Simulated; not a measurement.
# H_i (8-fold void) in SiO2 (P3_221), charge 0, part 2 of 2

How does the lattice of SiO2 (P3_221) respond to H_i (8-fold void) at charge 0, and which states lie at the filling edge? The model is a cell of 72 host atoms with 1 H put in.

Plane-wave PAW DFT, PBEsol and r2SCAN; relaxation and single points of a defect supercell.

So far: Set-up; Geometry, PBEsol.

## 2. Geometry, PBEsol (continued)

Level of this step: plane-wave PAW DFT, PBEsol; relaxation of all atoms of a defect supercell.

Step by step:

```
step  energy less that of the first step (eV)  largest force component (eV/Å)
   1                                   0.0000                          4.1237
   2                                  -1.7820                          2.4162
   3                                  -2.8553                          0.7565
   4                                  -2.9785                          0.2161
   5                                  -3.0007                          0.0920
   6                                  -3.0097                          0.0270
   7                                  -3.0102                          0.0135
```

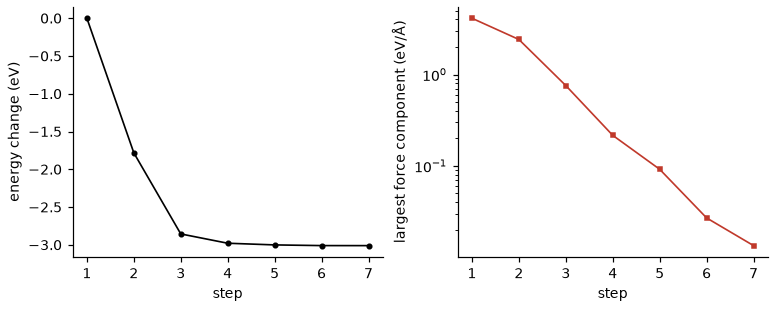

Energy and largest force along the relaxation.

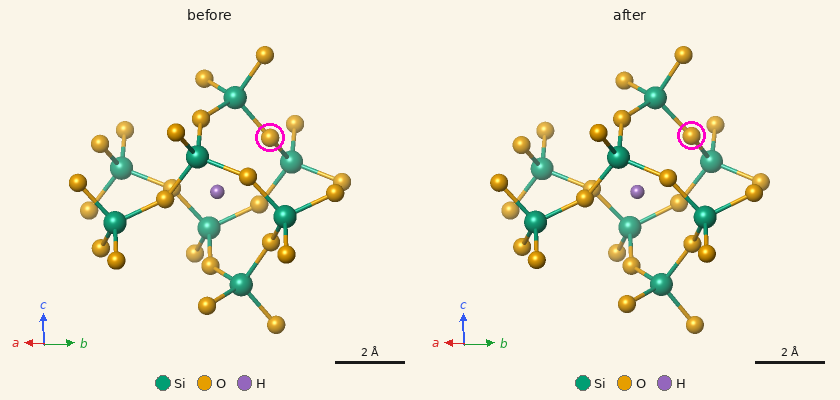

Before and after: the atoms that start within 5 Å of the centre. O53, which moves most, is ringed if it is among them.

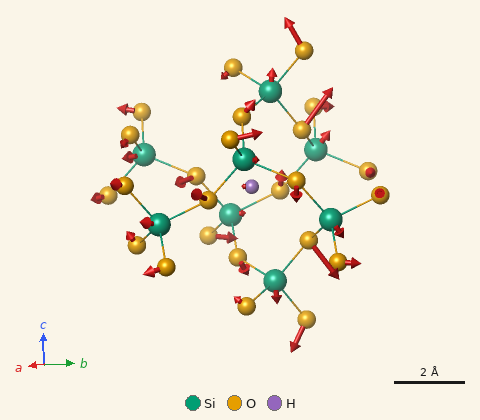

Displacements in the relaxation from the typed sites near the centre, exaggerated, the mean shift taken out; the longest in the cell stands for 0.09 Å.

The atoms that moved most (Å, from the sites as typed, ahead of the random displacement, the mean shift of all atoms taken out):

```
atom      dx      dy      dz  length
 O53  -0.027   0.048   0.072   0.091
  O4  -0.027   0.043  -0.069   0.085
 O13   0.013  -0.027   0.055   0.063
  O7   0.059  -0.002   0.016   0.061
 O44   0.016  -0.022  -0.053   0.059
 O59  -0.025  -0.049  -0.015   0.058
 O17  -0.020   0.047   0.010   0.052
 O58  -0.027   0.037  -0.006   0.046
```

The largest force component ends at 0.0135 eV/Å, within the tolerance of 0.02 eV/Å. The energy fell by 3.01 eV, counted from the randomly displaced start.

Neighbours of H73 at the end:

```
atom  distance (Å)
 O59         2.328
  O7         2.335
  O4         2.367
 O53         2.371
 O15         2.419
 O45         2.422
Si39         2.467
Si11         2.472
```

## 3. Levels and charges at this geometry

Defect states can disperse in a cell of this size, so the energy is taken again at a 2×2×2 shifted mesh, on the relaxed structure. This run also reports how far each state near the gap is spread, and the spin density at the nuclei.

The sampling is now a 2×2×2 shifted mesh.

Contents of q0_M1.point/input.yaml:

```yaml
crystal:
  checkpoint: "../q0_M1.relax.run"
  host: checkpoint
basis:
  ecutwfc: 420
  xc_grid: 2
hamiltonian:
  xc: pbesol
kpoints:
  mp_grid: { grid: [2, 2, 2], shift: [0.5, 0.5, 0.5] }
magnetization:
  spin_polarized: true
  initial_magnetization: 1
  spin_locking: { lock_magnetization: hard }
scf:
  occupations: { method: fermi_dirac, width: 0.01 }
  max_iter: 80
output:
  forces: true
  eigenvalues: true
  charged_corrections:
    epsilon: [2.49, 2.49, 2.52]
    static_epsilon: [4.62, 4.62, 4.85]
    defect_position: [1.0, 0.173757, 0.416667]
  eigenstates: { localisation: true }
  populations: true
  efg: {}
  band_densities: [{ bands: [v1, v1] }, { bands: [c1, c1] }]
  write_density: true
  write_potential: true
  volumetric_format: npy
  elf: true
checkpoint:
  read: "../q0_M1.relax.run"
  write: "../q0_M1.point.run"
  compress: false
  write_wavefunctions: false
  write_every: 100000
```

Command:

```sh
> dft run input.yaml --threads 8 --pin off --max-ram 22609MiB --backend cpu --events-out ev --progress --plain --runs-dir out
```

Numbers of over 12 decimals in the logs are rounded to 6 here.

Output:

```text
[...]
crystal.checkpoint: the structure is that of <dir>, a `relax` run, at its step 7: its result, under pbesol at a charge of 0 e; 73 atoms read, 0 with a starting moment; crystal.structure_sha256 for this input is
[...]
Crystal: 73 atoms, lattice volume = 922.944 Å³
Basis set: ecut = 420 eV, 18049 PW (Γ), exchange–correlation on 144×144×150 points (8 copies of the dense FFT grid, shifted against one another)
Bands: 266, of which v1, the nominal top of the filled ones, is band 193 counted from 1 (192 counted from 0)
Symmetry: 1 space group operations
[...]
k-points: 4 of 8 (time reversal used)
[...]
Stability of the state it starts from, as read at its close in the collinear treatment: not read negative (Ritz values of 1 − χ₀K, real part plus size of imaginary part, from 0.95 to 1.0, by its mixing steps under no symmetry); [...]
Starting moments: Σ|m| = 1 μB on 73 of 73 sites; this step starts from the density that it was given
[...]
iter 1 solved again at ethr=3.27e-7 eV; its pass at ethr=3.10e-3 eV (dr2=1.26e-3 eV) is discarded
[...]
SCF iter   5: F=-41931.776280 eV  HF=-41931.776280 eV  |F-HF|=8.73e-11  |Δ(HF+E_count)|=   4.25e-8  Δρ=6.50e-7 (↑6.50e-7 ↓6.06e-7)  dr2=1.16e-8  dr2_m=1.64e-10  M=1.000 μB ∫|m|=1.039 μB  ethr=1.85e-11  ⟨swp⟩=7.6  Hψ=10774  notcnv=0
SCF 1 converged in 5 iterations: F = -41931.776280 eV  dr2 = 1.16e-8
[...]
SCF converged after 5 iterations
Magnetization: 1.0000 μB (193.0000 up, 192.0000 down)
Absolute magnetization: 1.0392 μB (∫|ρ↑−ρ↓|, with the PAW one-centre terms)
[...]
Per-site moments (μB) at R_I (Å): [(-7.851239479685581e-5, 0.668067), (-7.734403851353484e-6, 0.667792), (0.000642589, 0.667107), [... 70 left out ...]
Free energy (F): -41931.776280 eV
[...]
Internal energy: -41931.776280 eV  (E = F + TS)
E sigma→0 (E₀):  -41931.776280 eV
Fermi energy:    5.476420 (↑ 6.233234, ↓ 4.627979) eV
[...]
--- Forces (eV/Å), atoms counted from 1 ---
  atom   1  Si    -0.00105941    -0.00257981     0.00626745
  atom   2  Si    -0.00499967    -0.00125117     0.00175722
  [... 1 atom left out ...]
  atom   4  O     -0.00336755     0.00531404    -0.00166533
  [... 2 atoms left out ...]
  atom   7  O      0.00167074    -0.00356836     0.00163477
  [... 3 atoms left out ...]
  atom  11  Si    -0.00312916    -0.00460987     0.00270797
  [... 3 atoms left out ...]
  atom  15  O      0.00475509    -0.00284645    -0.00223902
  [... 23 atoms left out ...]
  atom  39  Si    -0.00298281    -0.00057872    -0.00237194
  [... 3 atoms left out ...]
  atom  43  O     -0.00514018     0.00215285     0.00428785
  [... 1 atom left out ...]
  atom  45  O      0.00832366     0.00186977     0.00008723
  [... 7 atoms left out ...]
  atom  53  O     -0.00104200    -0.00107360    -0.00134142
  [... 5 atoms left out ...]
  atom  59  O     -0.00178334    -0.01006275    -0.00135588
  [... 13 atoms left out ...]
  atom  73  H     -0.00055942     0.00531781    -0.00031508
  max |Σ_I F_I| component: 6.36e-5 eV/Å
--- PAW observables at the nuclei: V_zz in 10²¹ V/m², potentials from the cell's mean, atoms counted from 1 ---
  [... 6 lines on atoms farther from the defect left out ...]
  atom   4  O  V_zz =    +9.250982   η = 0.1745   by run symmetry: allowed
            electrostatic potential = -618.668408 V   contact ρ = 2140.201283 e/Å³   contact ρ_s (e/Å³): all electrons +0.167421, valence +0.204813
  [... 4 lines on atoms farther from the defect left out ...]
  atom   7  O  V_zz =    +9.432754   η = 0.1565   by run symmetry: allowed
[...]
atom  11  Si V_zz =    +0.964550   η = 0.3120   by run symmetry: allowed
[...]
atom  15  O  V_zz =    +9.276026   η = 0.2057   by run symmetry: allowed
[...]
atom  39  Si V_zz =    +0.982463   η = 0.2950   by run symmetry: allowed
[...]
atom  43  O  V_zz =    +9.350125   η = 0.2116   by run symmetry: allowed
[...]
atom  45  O  V_zz =    +9.264327   η = 0.2068   by run symmetry: allowed
[...]
atom  53  O  V_zz =    +9.245255   η = 0.1750   by run symmetry: allowed
[...]
atom  59  O  V_zz =    +9.412393   η = 0.1579   by run symmetry: allowed
[...]
atom  73  H  V_zz =    +0.186594   η = 0.4558   by run symmetry: allowed
[...]
--- Band table (eV; the first three rows and the last of 8) ---
[...]
[... further k-points left out ...]
--- Löwdin populations: 73 sites ---
  site symbol       q [e]    m [muB]
     0     Si      2.2394    -0.0017
     1     Si      2.2344    -0.0000
  [... 1 atom left out ...]
     3      O      6.7671     0.0200
  [... 2 atoms left out ...]
     6      O      6.7702     0.0223
  [... 3 atoms left out ...]
    10     Si      2.2567     0.0056
  [... 3 atoms left out ...]
    14      O      6.7664     0.0240
  [... 23 atoms left out ...]
    38     Si      2.2570     0.0057
  [... 3 atoms left out ...]
    42      O      6.7706     0.0083
  [... 1 atom left out ...]
    44      O      6.7665     0.0238
  [... 7 atoms left out ...]
    52      O      6.7671     0.0198
  [... 5 atoms left out ...]
    58      O      6.7700     0.0227
  [... 13 atoms left out ...]
    72      H      0.9903     0.8280
  spilling = 0.013652 (of n_electrons = 385.000000)
--- Band densities, each state counted as filled ---
  window                                       electrons  max residual (eV)  cut levels
  bands: [v1, v1]                    1.000000 + 1.000000             4.1e-4           0
  bands: [c1, c1]                    1.000000 + 1.000000             1.6e-4           0
```

The job ended after 1.8 min (8 threads of Arm Neoverse V2, shared host; peak memory 8 GiB; 12 min of CPU time).

The column dr2 measures how far the density is from self-consistency, as an energy; F and HF (Harris–Foulkes) agree once it is small.

Under PBEsol at a 2×2×2 shifted mesh the largest force component on this structure is 0.01 eV/Å.

States next to the filling edge at the first k-point, on the run's own zero (eigenstates.tsv). The participation number counts the atoms that a state is spread over, of 73; bands count from 0.

```
spin  band  energy (eV)  occupation  participation  largest share on  share
down   186        2.149        1.00           39.3                O8   0.04
down   187        2.178        1.00           44.7               O23   0.03
down   188        2.211        1.00           33.5               O17   0.07
down   189        2.215        1.00           34.6               O26   0.06
down   190        2.246        1.00           42.5               O51   0.04
down   191        2.252        1.00           40.8               O23   0.04
down   192        7.023        0.00            2.4               H73   0.63
down   193        8.932        0.00           66.9               O60   0.02
down   194        9.523        0.00           52.9               O32   0.03
down   195        9.618        0.00           52.5               O54   0.04
down   196        9.823        0.00           59.0               O36   0.03
  up   187        2.173        1.00           44.5               O33   0.03
  up   188        2.195        1.00           34.2               O17   0.06
  up   189        2.211        1.00           32.4               O26   0.06
  up   190        2.238        1.00           43.1               O41   0.04
  up   191        2.247        1.00           40.0               O23   0.04
  up   192        3.959        1.00            2.5               H73   0.63
  up   193        8.890        0.00           68.1               O60   0.02
  up   194        9.517        0.00           53.7               O31   0.03
  up   195        9.594        0.00           52.4               O54   0.03
  up   196        9.777        0.00           61.7               O60   0.03
  up   197       10.180        0.00           61.1               O18   0.03
```

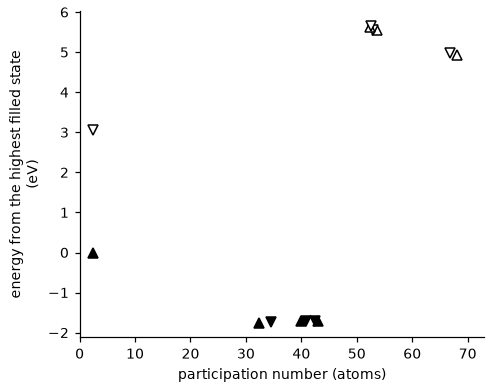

States next to the filling edge at the first k-point: energy against spread. Filled marks are occupied, open marks empty; triangles up and down are the spins.

Under PBEsol at the first k-point of a 2×2×2 shifted mesh, the highest filled state is spin up, spread over 2 of 73 atoms, and the lowest empty one, 3.06 eV above it, is spin down, spread over 2 of 73 atoms.

Löwdin populations of the atoms near the centre, and their excess over far atoms of the same element, which can also hold differences between inequivalent host sites (the log counts sites from 0):

```
atom  distance from the centre (Å)  electrons  excess
 H73                          0.01      0.990       -
 O59                          2.34      6.770  -0.003
  O7                          2.34      6.770  -0.003
  O4                          2.36      6.767  -0.006
 O53                          2.37      6.767  -0.006
 O45                          2.42      6.766  -0.007
 O15                          2.43      6.766  -0.007
Si39                          2.47      2.257   0.023
```

The largest moments in the atoms' spheres: H73 0.69, O59 0.02, O15 0.02, O45 0.02, O7 0.02, O4 0.02 μB.

Contact couplings A = (2/3) μ0 ge μB gN μN ρs / (2S h), for each element's most abundant magnetic isotope:

```
atom  isotope  distance from the centre (Å)  contact spin density (e/Å³)  A (MHz)
 H73       1H                          0.01                         2.04   1352.9
 O59      17O                          2.34                        0.358    -32.2
  O7      17O                          2.34                        0.349    -31.4
  O4      17O                          2.36                        0.167    -15.0
 O53      17O                          2.37                        0.163    -14.7
 O15      17O                          2.43                       0.0956     -8.6
 O45      17O                          2.42                       0.0937     -8.4
Si65     29Si                          3.67                       0.0332     -4.4
 Si3     29Si                          3.67                       0.0317     -4.2
Si39     29Si                          2.47                      -0.0317      4.2
```

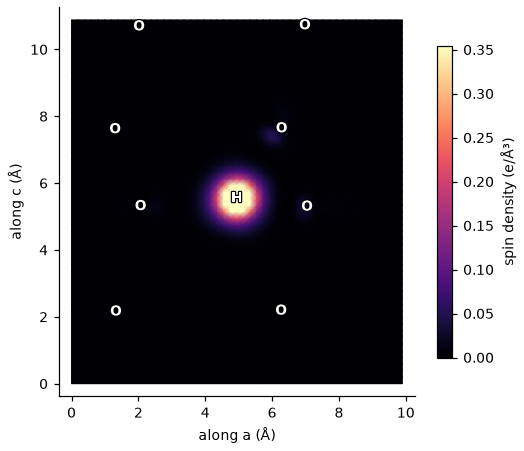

Spin density in the ac plane at fractional y = 0.174, through the centre, with atoms of O and H within 0.45 Å of it.

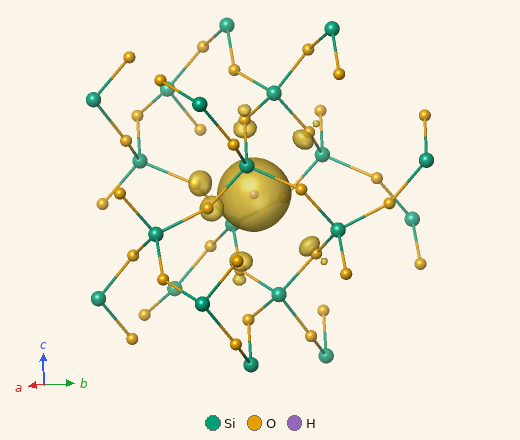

Surface of spin density = 0.039 e/Å³, which holds about 70 % of the integral of its size. Atoms within 5.5 Å of the centre are drawn.

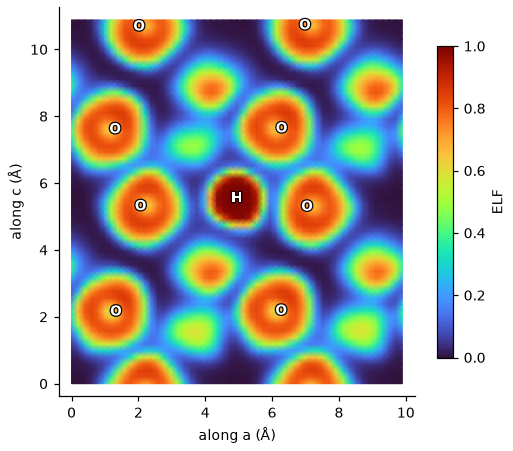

ELF in the ac plane at fractional y = 0.174, through the centre, with atoms of O and H within 0.45 Å of it. It is the smooth field of the valence electrons, not physical close to the nuclei.

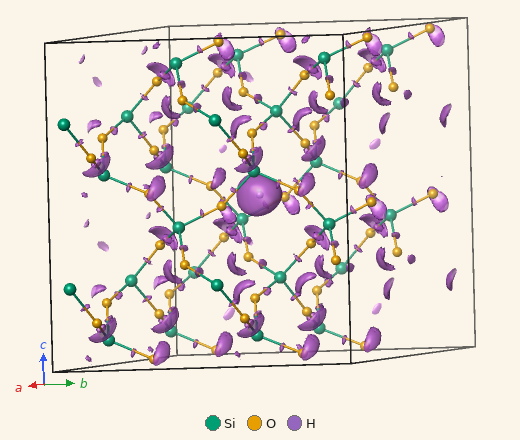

Surface of ELF = 0.85.

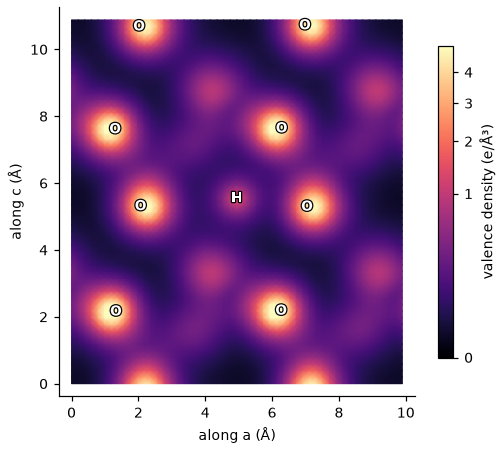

Valence density in the ac plane at fractional y = 0.174, through the centre, with atoms of O and H within 0.45 Å of it. It is the smooth field of the valence electrons, not physical close to the nuclei. The colour scale is stretched toward low values.

## 4. Single point, r2SCAN

r2SCAN on the same structure is run to see how far the result rests on the functional, though not on the errors that semilocal functionals share; the sampling changes too, to one point at (¼, ¼, ¼), so differences hold both changes. This run also reports how far each state near the gap is spread, and the spin density at the nuclei.

The sampling is now one point at (¼, ¼, ¼).

q0_M1.r2scan/input.yaml, as its differences from q0_M1.point/input.yaml of step 3:

```diff
@@ -4,8 +4,8 @@
 basis:
-  ecutwfc: 420
+  ecutwfc: 500
   xc_grid: 2
 hamiltonian:
-  xc: pbesol
+  xc: r2scan
 kpoints:
-  mp_grid: { grid: [2, 2, 2], shift: [0.5, 0.5, 0.5] }
+  mp_grid: { grid: [1, 1, 1], shift: [0.25, 0.25, 0.25] }
 magnetization:
@@ -33,4 +33,3 @@
 checkpoint:
-  read: "../q0_M1.relax.run"
-  write: "../q0_M1.point.run"
+  write: "../q0_M1.r2scan.run"
   compress: false
```

Output:

```text
[...]
Warning: This run holds its total moment fixed (magnetization.spin_locking.lock_magnetization: hard) and mixes its density by anderson or broyden (scf.mixing.algorithm, typed or taken by auto). [...]
[...]
Crystal: 73 atoms, lattice volume = 922.944 Å³
Basis set: ecut = 500 eV, 23415 PW (Γ), exchange–correlation on 150×150×160 points (8 copies of the dense FFT grid, shifted against one another)
Bands: 266, of which v1, the nominal top of the filled ones, is band 193 counted from 1 (192 counted from 0)
Symmetry: 1 space group operations
[...]
k-points: 1
[...]
Starting moments: Σ|m| = 1 μB on 1 of 73 sites
[...]
--- Löwdin populations: 73 sites ---
  site symbol       q [e]    m [muB]
     0     Si      2.1459    -0.0032
     1     Si      2.1417    -0.0000
  [... 1 atom left out ...]
     3      O      6.8163     0.0194
[...]
6      O      6.8192     0.0211
[...]
10     Si      2.1603     0.0008
[...]
14      O      6.8156     0.0231
[...]
38     Si      2.1605     0.0010
  [... 3 atoms left out ...]
    42      O      6.8191     0.0080
  [... 1 atom left out ...]
    44      O      6.8156     0.0230
  [... 7 atoms left out ...]
    52      O      6.8160     0.0191
  [... 5 atoms left out ...]
    58      O      6.8192     0.0217
  [... 13 atoms left out ...]
    72      H      0.9939     0.8564
  spilling = 0.013430 (of n_electrons = 385.000000)
--- Band densities, each state counted as filled ---
  window                                       electrons  max residual (eV)  cut levels
  bands: [v1, v1]                    1.000000 + 1.000000             3.5e-4           0
  bands: [c1, c1]                    1.000000 + 1.000000             1.3e-4           0
[key lines of the parts left out:]
SCF converged after 13 iterations
Magnetization: 1.0000 μB (193.0000 up, 192.0000 down)
Free energy (F): -42735.553368 eV
Fermi energy:    5.405510 (↑ 6.309196, ↓ 4.690166) eV
```

The job ended after 50 s (8 threads; peak memory 3.7 GiB).

Under r2SCAN at one point at (¼, ¼, ¼) the largest force component on this structure is 0.17 eV/Å, so it isn't at rest in these settings.

Under r2SCAN at one point at (¼, ¼, ¼), the highest filled state is spin up, spread over 3 of 73 atoms, and the lowest empty one, 4.18 eV above it, is spin down, spread over 2 of 73 atoms.

The largest moments in the atoms' spheres: H73 0.73, O59 0.02, O7 0.02, O15 0.02, O45 0.02, O4 0.02 μB.

Contact couplings A = (2/3) μ0 ge μB gN μN ρs / (2S h), for each element's most abundant magnetic isotope:

```
atom  isotope  distance from the centre (Å)  contact spin density (e/Å³)  A (MHz)
 H73       1H                          0.01                         2.21   1461.5
 O59      17O                          2.34                        0.379    -34.0
  O7      17O                          2.34                        0.370    -33.3
  O4      17O                          2.36                        0.193    -17.3
 O53      17O                          2.37                        0.189    -17.0
```

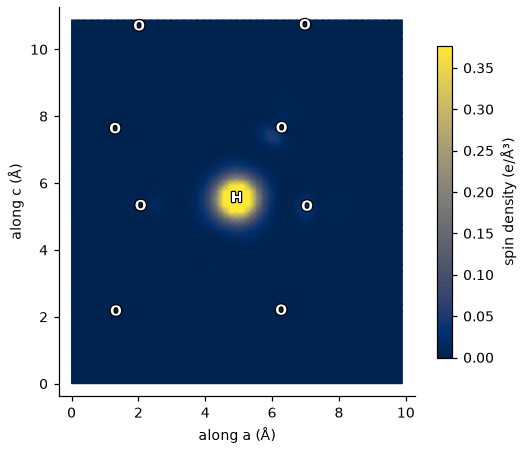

Spin density in the ac plane at fractional y = 0.174, through the centre, with atoms of O and H within 0.45 Å of it.

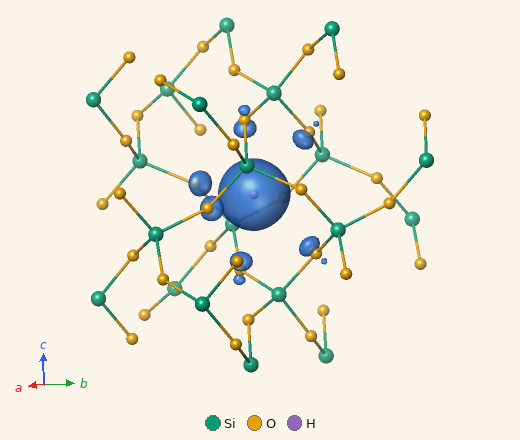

Surface of spin density = 0.043 e/Å³, which holds about 70 % of the integral of its size. Atoms within 5.5 Å of the centre are drawn.

## 5. Outcome

```
charge                                                                     : 0
total moment                                                               : 1.00 μB, locked in the input
energy gained in the first finished relaxation of this state as set up     : 3.01 eV, from the start as set up
largest displacement from the places given at the start (PBEsol)           : 0.09 Å
neighbours of H73 (PBEsol)                                                 : O 2.33, O 2.33, O 2.37, O 2.37, O 2.42, O 2.42, Si 2.47, Si 2.47 Å
highest filled state at the first k-point (PBEsol, 2×2×2 shifted mesh)     : spin up, spread over 2 of 73 atoms
lowest empty state at the first k-point (PBEsol, 2×2×2 shifted mesh)       : 3.06 eV above it, spin down, spread over 2 of 73 atoms
largest moment in an atom's sphere (PBEsol, 2×2×2 shifted mesh)            : 0.69 μB on H73
largest contact hyperfine coupling (PBEsol, 2×2×2 shifted mesh)            : 1353 MHz (1H, H73)
highest filled state at the first k-point (r2SCAN, one point at (¼, ¼, ¼)) : spin up, spread over 3 of 73 atoms
lowest empty state at the first k-point (r2SCAN, one point at (¼, ¼, ¼))   : 4.18 eV above it, spin down, spread over 2 of 73 atoms
largest moment in an atom's sphere (r2SCAN, one point at (¼, ¼, ¼))        : 0.73 μB on H73
```

In words: At charge 0 the cell relaxes by 3.01 eV from its start (a figure that depends in part on that start) in its first finished relaxation; after the last one (PBEsol) atoms stand up to 0.09 Å from the places given at the start; at the first k-point (PBEsol, 2×2×2 shifted mesh) the highest filled state is spread over 2 of 73 atoms and the lowest empty one lies 3.06 eV above it. The energy fell by 3.010 eV from the randomly displaced start; against the sites as typed, O53 ends farthest off, by 0.09 Å, once the mean shift is taken out. Limits (PBEsol results): PBEsol makes the gap too small and tends to spread out bound carriers.

[Logs are printed without paths, hosts, clocks, repeated set-up lines and the standing remarks that a program may print on its own settings, such as how far it seeks lower states.]

[Hosts, paths, dates, database ids (printed as entryN), source tags and the programs' standing remarks are cut or masked in the printed files.]

[A defect's name tells the site on which it was built; relaxed atoms can leave that site.]

[For some hosts the program warned that the k-mesh of the response run may be too coarse for force constants and the static dielectric constant; such warnings are not shown here.]
